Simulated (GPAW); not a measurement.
Two runs on NiO2 (P-3m1).

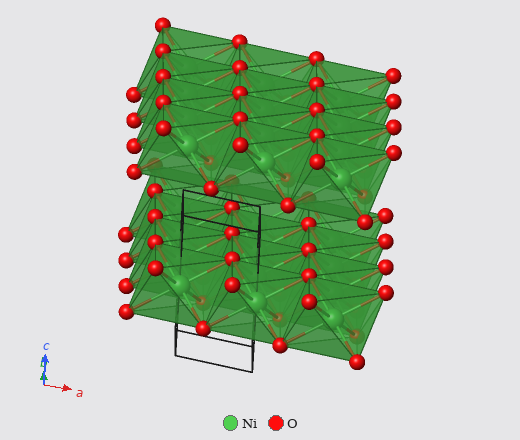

The structure (nickel green, oxygen red). 2×3×2 cells are drawn. Some periodic images of atoms are drawn too.

Symmetry: P-3m1, No. 164, trigonal system. The conventional cell has a = 2.799 Å, b = 2.799 Å, c = 4.618 Å, α = 90.00°, β = 90.00°, γ = 120.00°. Ni has 6 O at 1.88 Å nearest. Nearest to O lie 3 Ni at 1.88 Å. Farther neighbours and most contacts between anions are not listed.

```xyz
3
Lattice="2.7988 0.0000 0.0000 -1.3994 2.4238 0.0000 0.0000 0.0000 4.6183" Properties=species:S:1:pos:R:3 pbc="T T T"
Ni    0.0000    0.0000    2.3091
O     1.3994    0.8079    3.2607
O     0.0000    1.6159    1.3576
```

The cell and positions are those that the Materials Project relaxed with its own functionals (PBE, PBE+U or r2SCAN), kept fixed.

The first (GPAW, G0W0 on LDA, PAW, 6×6×4 mesh, 66 bands, screening to 96 eV, Godby-Needs plasmon pole) moved the gap on the mesh from 1.00 eV to 2.04 eV.

Q: What gap does the second give (GPAW, one-shot PBE0 on LDA, PAW, 6×6×4 mesh, static)?

3.85 eV, that is +1.81 eV from the first. A hybrid holds a fixed share of exchange, and no screening is computed.

The 6×6×4 mesh is coarse for this cell, which bears on the long-range parts of exchange and screening.

Measured cost of this study's runs, whether or not they are used above (GPAW, NiO2, 3 atoms, cutoff 600 eV), all on 4 MPI ranks of Intel Xeon Platinum 8375C at 2.90GHz (Ice Lake), shared host:

| run | level | k-mesh | bands | screening cutoff | frequencies | wall time |
| --- | --- | --- | --- | --- | --- | --- |
| SCF | LDA | 9×9×6 | – | – | – | 8 s |
| states at fixed density | LDA | 6×6×4 | 153 | – | – | 9.5 s |
| G0W0 | LDA | 6×6×4 | 66 | 96 eV | plasmon pole | 49 s |
| hybrid levels | PBE0 on LDA | 6×6×4 | – | – | – | 4.9 s |

Each time is that of one step. Some steps read the files of earlier runs, which need not all be listed here.

[Paths, hosts, dates, memory and timing lines, banners, echoed tables and standing remarks are left out of the program output.]

[Logs are printed without paths, hosts, clocks, repeated set-up lines and the standing remarks that a program may print on its own settings, such as how far it seeks lower states.]

[Runs of the session that timed out or met a known fault of the program may be left out.]

[Hosts, paths, dates, database ids (printed as entryN), source tags and the programs' standing remarks are cut or masked in the printed files.]
